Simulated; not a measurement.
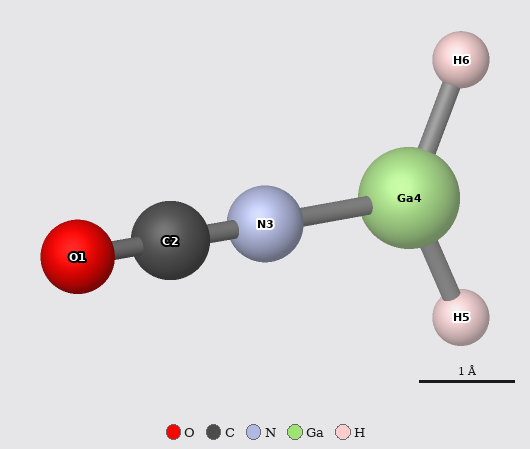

The structure as given in the input (ball-and-stick view, seen at a tilt; atoms are numbered from 1 in the order of the input). Sticks mark near contacts. Bond lengths as drawn: C–N 1.19 Å, C–O 1.17 Å, Ga–H 1.55 Å and Ga–N 1.83 Å.

# Molecular dynamics of CH$_{2}$GaNO (part 1 of 2)

- system: CH$_{2}$GaNO
- method: RKS r2SCAN-d3bj/6-31G*

The geometry comes from this level: PBE0-D4/def2-TZVP. Figures and captions count atoms from 1; the log counts them from 0 in places.

### The program's output
```
Warning: the engine holds no damping parameters fitted to this dispersion correction and functional, so the run takes those fitted to r2scan beside the three-body term, which d3bj leaves out (hamiltonian.dispersion, under Limitations)
Functional definition: r2SCAN
  name "r2SCAN"
  cite "Furness, Kaplan, Ning, Perdew & Sun, J. Phys. Chem. Lett. 11, 8208 (2020) doi:10.1021/acs.jpclett.0c02405"
  cite "Furness, Kaplan, Ning, Perdew & Sun, J. Phys. Chem. Lett. 11, 9248 (2020) doi:10.1021/acs.jpclett.0c03077"
  parent r2scan
  parameter k0 = 0.174
  parameter k1 = 0.065
  parameter a1 = 4.9479
  exchange = r2scan_x(k0 = k0, k1 = k1, a1 = a1)
  correlation = r2scan_c
954 factors; their error is unknown
mean field evaluation 1: about -56968.2067 eV, gradient 6.0e1 eV
mean field evaluation 2: about -56945.1034 eV, gradient 1.1e2 eV
mean field evaluation 4: about -56974.3007 eV, gradient 1.0e1 eV
mean field evaluation 8: about -56974.5467 eV, gradient 1.1e-1 eV
mean field evaluation 16: about -56974.5204 eV, gradient 2.0e-5 eV
mean field -56974.52043611 eV, -2093.7750073102 hartree, gradient 2.0e-5 eV, S^2 0.000000; 0 other end points of the search recorded, 0 dependent functions left out
the calculation of the forces begins
reference -56974.52044953 eV, -2093.7750078034 hartree; 27, 27 occupied and 57, 57 virtual orbitals, 954 factors
md step     0: t =     0.00 fs  T =   300.0 K  F+E_penalty+E_count = -56974.54556202 eV  E_kin = 0.155112 eV  conserved = -56974.39045002 eV  (27 SCF iters)
these checks for a lower state are left out or cut short: starts, cluster_reference, orbital_swaps, neighbouring_geometries, increment
954 factors; their error is unknown
mean field -56974.52390731 eV, -2093.7751348743 hartree, gradient 1.1e-5 eV, S^2 0.000000; 0 other end points of the search recorded, 0 dependent functions left out
the calculation of the forces begins
reference -56974.52392074 eV, -2093.7751353680 hartree; 27, 27 occupied and 57, 57 virtual orbitals, 954 factors
md step     1: t =     0.50 fs  T =   306.7 K  F+E_penalty+E_count = -56974.54902086 eV  E_kin = 0.158596 eV  conserved = -56974.39042499 eV  (32 SCF iters)
[... from here on the SCF iterations and repeated set-up lines of each step are left out, up to the last step ...]
md step     2: t =     1.00 fs  T =   299.7 K  F+E_penalty+E_count = -56974.54532734 eV  E_kin = 0.154976 eV  conserved = -56974.39035119 eV  (32 SCF iters)
md step     3: t =     1.50 fs  T =   281.0 K  F+E_penalty+E_count = -56974.53553837 eV  E_kin = 0.145292 eV  conserved = -56974.39024623 eV  (33 SCF iters)
md step     4: t =     2.00 fs  T =   253.6 K  F+E_penalty+E_count = -56974.52123310 eV  E_kin = 0.131106 eV  conserved = -56974.39012704 eV  (32 SCF iters)
md step     5: t =     2.50 fs  T =   220.9 K  F+E_penalty+E_count = -56974.50424614 eV  E_kin = 0.114238 eV  conserved = -56974.39000792 eV  (32 SCF iters)
md step     6: t =     3.00 fs  T =   186.7 K  F+E_penalty+E_count = -56974.48643515 eV  E_kin = 0.096536 eV  conserved = -56974.38989961 eV  (32 SCF iters)
md step     7: t =     3.50 fs  T =   154.1 K  F+E_penalty+E_count = -56974.46950081 eV  E_kin = 0.079691 eV  conserved = -56974.38981014 eV  (32 SCF iters)
md step     8: t =     4.00 fs  T =   125.9 K  F+E_penalty+E_count = -56974.45485887 eV  E_kin = 0.065115 eV  conserved = -56974.38974359 eV  (33 SCF iters)
md step     9: t =     4.50 fs  T =   104.2 K  F+E_penalty+E_count = -56974.44356379 eV  E_kin = 0.053862 eV  conserved = -56974.38970218 eV  (33 SCF iters)
md step    10: t =     5.00 fs  T =    90.1 K  F+E_penalty+E_count = -56974.43626931 eV  E_kin = 0.046583 eV  conserved = -56974.38968644 eV  (32 SCF iters)
md step    11: t =     5.50 fs  T =    84.2 K  F+E_penalty+E_count = -56974.43321856 eV  E_kin = 0.043523 eV  conserved = -56974.38969557 eV  (32 SCF iters)
md step    12: t =     6.00 fs  T =    86.1 K  F+E_penalty+E_count = -56974.43425660 eV  E_kin = 0.044529 eV  conserved = -56974.38972790 eV  (33 SCF iters)
md step    13: t =     6.50 fs  T =    94.9 K  F+E_penalty+E_count = -56974.43886158 eV  E_kin = 0.049081 eV  conserved = -56974.38978083 eV  (32 SCF iters)
md step    14: t =     7.00 fs  T =   109.0 K  F+E_penalty+E_count = -56974.44619513 eV  E_kin = 0.056345 eV  conserved = -56974.38984988 eV  (33 SCF iters)
md step    15: t =     7.50 fs  T =   126.2 K  F+E_penalty+E_count = -56974.45517704 eV  E_kin = 0.065248 eV  conserved = -56974.38992905 eV  (33 SCF iters)
md step    16: t =     8.00 fs  T =   144.2 K  F+E_penalty+E_count = -56974.46458665 eV  E_kin = 0.074576 eV  conserved = -56974.39001029 eV  (29 SCF iters)
md step    17: t =     8.50 fs  T =   160.7 K  F+E_penalty+E_count = -56974.47319487 eV  E_kin = 0.083111 eV  conserved = -56974.39008386 eV  (33 SCF iters)
md step    18: t =     9.00 fs  T =   173.7 K  F+E_penalty+E_count = -56974.47992223 eV  E_kin = 0.089784 eV  conserved = -56974.39013818 eV  (33 SCF iters)
md step    19: t =     9.50 fs  T =   181.5 K  F+E_penalty+E_count = -56974.48401323 eV  E_kin = 0.093851 eV  conserved = -56974.39016247 eV  (33 SCF iters)
md step    20: t =    10.00 fs  T =   183.8 K  F+E_penalty+E_count = -56974.48519678 eV  E_kin = 0.095048 eV  conserved = -56974.39014912 eV  (33 SCF iters)
md step    21: t =    10.50 fs  T =   181.2 K  F+E_penalty+E_count = -56974.48379268 eV  E_kin = 0.093695 eV  conserved = -56974.39009734 eV  (33 SCF iters)
md step    22: t =    11.00 fs  T =   175.4 K  F+E_penalty+E_count = -56974.48071171 eV  E_kin = 0.090696 eV  conserved = -56974.39001568 eV  (33 SCF iters)
md step    23: t =    11.50 fs  T =   169.0 K  F+E_penalty+E_count = -56974.47730845 eV  E_kin = 0.087385 eV  conserved = -56974.38992357 eV  (33 SCF iters)
md step    24: t =    12.00 fs  T =   164.8 K  F+E_penalty+E_count = -56974.47507603 eV  E_kin = 0.085229 eV  conserved = -56974.38984702 eV  (33 SCF iters)
md step    25: t =    12.50 fs  T =   165.2 K  F+E_penalty+E_count = -56974.47523937 eV  E_kin = 0.085427 eV  conserved = -56974.38981287 eV  (31 SCF iters)
md step    26: t =    13.00 fs  T =   171.2 K  F+E_penalty+E_count = -56974.47835550 eV  E_kin = 0.088518 eV  conserved = -56974.38983709 eV  (33 SCF iters)
md step    27: t =    13.50 fs  T =   182.1 K  F+E_penalty+E_count = -56974.48407228 eV  E_kin = 0.094154 eV  conserved = -56974.38991842 eV  (31 SCF iters)
md step    28: t =    14.00 fs  T =   195.6 K  F+E_penalty+E_count = -56974.49115296 eV  E_kin = 0.101116 eV  conserved = -56974.39003679 eV  (31 SCF iters)
md step    29: t =    14.50 fs  T =   208.2 K  F+E_penalty+E_count = -56974.49778648 eV  E_kin = 0.107628 eV  conserved = -56974.39015861 eV  (30 SCF iters)
these checks for a lower state are left out or cut short: starts, cluster_reference, orbital_swaps, neighbouring_geometries, increment
954 factors; their error is unknown
mean field -56974.47695962 eV, -2093.7734095786 hartree, gradient 1.1e-5 eV, S^2 0.000000; 0 other end points of the search recorded, 0 dependent functions left out
the calculation of the forces begins
reference -56974.47697303 eV, -2093.7734100711 hartree; 27, 27 occupied and 57, 57 virtual orbitals, 954 factors
954 factors; their error is unknown
mean field evaluation 256: about -56974.5029 eV, gradient 1.1e-1 eV
mean field -56974.47695962 eV, -2093.7734095786 hartree, gradient 1.1e-5 eV, S^2 0.000000; 1 other end points of the search recorded, 0 dependent functions left out
the calculation of the forces begins
reference -56974.47697303 eV, -2093.7734100711 hartree; 27, 27 occupied and 57, 57 virtual orbitals, 954 factors
md step    30: t =    15.00 fs  T =   216.3 K  F+E_penalty+E_count = -56974.50209329 eV  E_kin = 0.111844 eV  conserved = -56974.39024920 eV  (28 SCF iters)
```

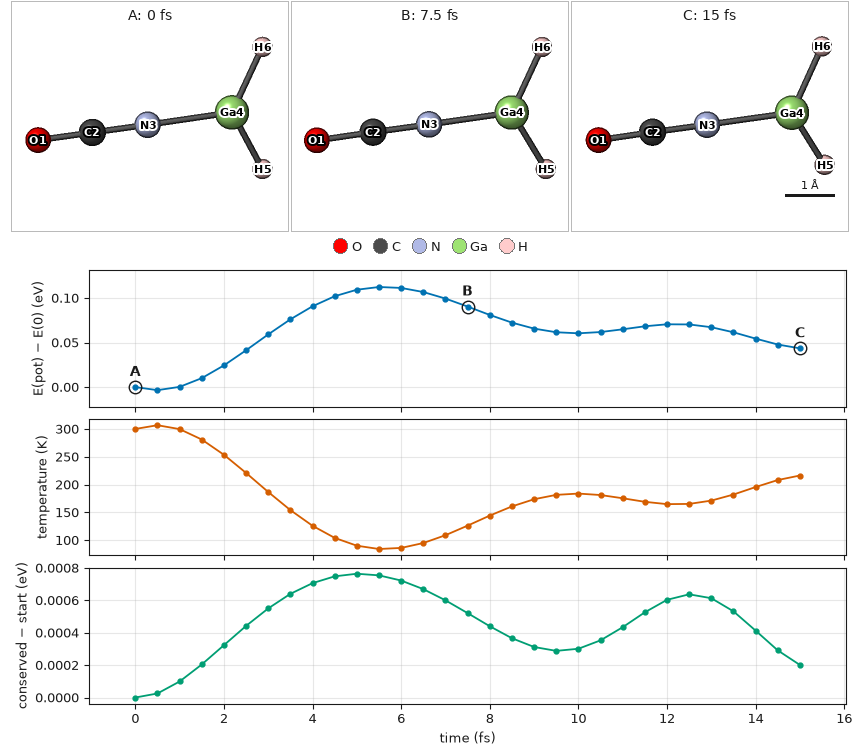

Frames of the molecular dynamics (ball-and-stick, seen at a tilt) above the curves, on which the letters mark them. The trajectory kept here has 31 frames over 15 fs. The temperature starts at 300 K, ranges from 84 to 307 K and averages 175 K over the second half. The potential energy ends 0.043 eV above its first value. The conserved quantity stays within 0.00076 eV. After an unweighted best fit of the last frame on the first, the root-mean-square displacement is 0.04 Å.

```
Total energy: -56974.50210670 eV, -2093.7743337165 hartree
Atom 0 at     0.518193    -2.829901     0.346849 Å, force     0.443174    -1.818523     0.353141 eV/Å
Atom 1 at     0.315471    -1.690420     0.218991 Å, force    -0.319316     0.702845    -0.305055 eV/Å
Atom 2 at     0.069288    -0.535915     0.040037 Å, force    -0.079735     1.026542    -0.097755 eV/Å
Atom 3 at    -0.222685     1.256077    -0.151545 Å, force    -0.283051    -0.060124     0.999406 eV/Å
Atom 4 at    -0.052716     1.849875    -1.515136 Å, force     0.170533     0.257646    -0.893100 eV/Å
Atom 5 at    -0.687844     1.996751     1.145740 Å, force     0.068395    -0.108387    -0.056637 eV/Å
Dipole moment:    -0.069017     0.552517    -0.082774 e Å
```

### Trajectory as extended XYZ (Å, eV, eV/Å), 31 frames, from step=0 to step=30
```
6
Properties=species:S:1:pos:R:3:forces:R:3 step=0 time_fs=0.0 energy=-56974.54556 temperature=300.0
O     0.5097   -2.8381    0.3425    0.2415  -1.3816   0.1657
C     0.3094   -1.6944    0.2059   -0.0311   0.1871  -0.0232
N     0.1066   -0.5277    0.0667   -0.1996   1.1380  -0.1356
Ga   -0.2278    1.2576   -0.1523   -0.0220   0.0930  -0.0126
H    -0.0189    1.7958   -1.5953    0.0043  -0.0178   0.0084
H    -0.6790    2.0068    1.1325    0.0070  -0.0187  -0.0027
6
Properties=species:S:1:pos:R:3:forces:R:3 step=1 time_fs=0.5 energy=-56974.54902 temperature=306.7
O     0.5102   -2.8397    0.3427    0.2192  -1.2162   0.1546
C     0.3101   -1.6948    0.2069   -0.1083   0.5643  -0.0859
N     0.1043   -0.5234    0.0652   -0.0782   0.4921  -0.0571
Ga   -0.2276    1.2571   -0.1520   -0.0037   0.2563  -0.2689
H    -0.0188    1.8061   -1.6093   -0.0246  -0.1040   0.2273
H    -0.6790    2.0051    1.1301   -0.0043   0.0075   0.0299
6
Properties=species:S:1:pos:R:3:forces:R:3 step=2 time_fs=1.0 energy=-56974.54533 temperature=299.7
O     0.5107   -2.8415    0.3429    0.1916  -1.0217   0.1400
C     0.3107   -1.6951    0.2078   -0.1783   0.8932  -0.1440
N     0.1020   -0.5191    0.0636    0.0421  -0.1401   0.0210
Ga   -0.2274    1.2565   -0.1517    0.0100   0.4181  -0.5025
H    -0.0187    1.8162   -1.6227   -0.0498  -0.1828   0.4235
H    -0.6789    2.0034    1.1279   -0.0155   0.0333   0.0620
6
Properties=species:S:1:pos:R:3:forces:R:3 step=3 time_fs=1.5 energy=-56974.53554 temperature=281.0
O     0.5113   -2.8435    0.3432    0.1585  -0.7967   0.1217
C     0.3113   -1.6951    0.2088   -0.2382   1.1568  -0.1952
N     0.0998   -0.5147    0.0621    0.1578  -0.7407   0.0965
Ga   -0.2271    1.2560   -0.1514    0.0188   0.5758  -0.7088
H    -0.0187    1.8258   -1.6352   -0.0710  -0.2528   0.5936
H    -0.6789    2.0018    1.1257   -0.0260   0.0576   0.0922
6
Properties=species:S:1:pos:R:3:forces:R:3 step=4 time_fs=2.0 energy=-56974.52123 temperature=253.6
O     0.5119   -2.8455    0.3434    0.1201  -0.5418   0.0998
C     0.3118   -1.6950    0.2096   -0.2855   1.3436  -0.2379
N     0.0976   -0.5105    0.0606    0.2663  -1.2954   0.1674
Ga   -0.2269    1.2555   -0.1511    0.0224   0.7274  -0.8851
H    -0.0189    1.8348   -1.6461   -0.0879  -0.3134   0.7363
H    -0.6790    2.0004    1.1238   -0.0354   0.0796   0.1194
6
Properties=species:S:1:pos:R:3:forces:R:3 step=5 time_fs=2.5 energy=-56974.50425 temperature=220.9
O     0.5124   -2.8477    0.3437    0.0769  -0.2596   0.0746
C     0.3123   -1.6946    0.2105   -0.3191   1.4476  -0.2710
N     0.0954   -0.5066    0.0591    0.3652  -1.7931   0.2321
Ga   -0.2267    1.2550   -0.1508    0.0210   0.8710  -1.0299
H    -0.0193    1.8431   -1.6554   -0.1008  -0.3641   0.8516
H    -0.6792    1.9991    1.1222   -0.0433   0.0981   0.1426
6
Properties=species:S:1:pos:R:3:forces:R:3 step=6 time_fs=3.0 energy=-56974.48643 temperature=186.7
O     0.5130   -2.8499    0.3440    0.0295   0.0453   0.0468
C     0.3127   -1.6939    0.2113   -0.3384   1.4677  -0.2939
N     0.0933   -0.5029    0.0577    0.4529  -2.2257   0.2893
Ga   -0.2264    1.2546   -0.1506    0.0147   1.0051  -1.1425
H    -0.0199    1.8505   -1.6626   -0.1097  -0.4050   0.9398
H    -0.6795    1.9981    1.1209   -0.0491   0.1126   0.1606
6
Properties=species:S:1:pos:R:3:forces:R:3 step=7 time_fs=3.5 energy=-56974.46950 temperature=154.1
O     0.5137   -2.8521    0.3443   -0.0207   0.3665   0.0170
C     0.3131   -1.6929    0.2120   -0.3436   1.4071  -0.3068
N     0.0912   -0.4996    0.0563    0.5279  -2.5875   0.3381
Ga   -0.2262    1.2542   -0.1504    0.0039   1.1277  -1.2229
H    -0.0208    1.8569   -1.6675   -0.1149  -0.4362   1.0017
H    -0.6798    1.9973    1.1200   -0.0526   0.1224   0.1729
6
Properties=species:S:1:pos:R:3:forces:R:3 step=8 time_fs=4.0 energy=-56974.45486 temperature=125.9
O     0.5143   -2.8542    0.3446   -0.0726   0.6966  -0.0139
C     0.3134   -1.6916    0.2126   -0.3357   1.2723  -0.3101
N     0.0893   -0.4968    0.0550    0.5895  -2.8752   0.3780
Ga   -0.2260    1.2538   -0.1503   -0.0110   1.2371  -1.2711
H    -0.0220    1.8623   -1.6701   -0.1165  -0.4577   1.0383
H    -0.6803    1.9968    1.1196   -0.0536   0.1270   0.1788
6
Properties=species:S:1:pos:R:3:forces:R:3 step=9 time_fs=4.5 energy=-56974.44356 temperature=104.2
O     0.5148   -2.8562    0.3449   -0.1247   1.0272  -0.0449
C     0.3136   -1.6900    0.2132   -0.3158   1.0720  -0.3044
N     0.0874   -0.4945    0.0537    0.6370  -3.0870   0.4085
Ga   -0.2258    1.2535   -0.1502   -0.0298   1.3314  -1.2873
H    -0.0235    1.8666   -1.6702   -0.1147  -0.4697   1.0499
H    -0.6810    1.9967    1.1195   -0.0520   0.1262   0.1782
```

Cost: the run behind this (6 atoms in its input) took 47 s of wall time on 4 threads of Arm Neoverse V1. Command: `dft run in.yaml --threads 4 --pin off --events-out ev --progress --plain --max-ram 10444MiB`. The host was shared, and the program was a development build.
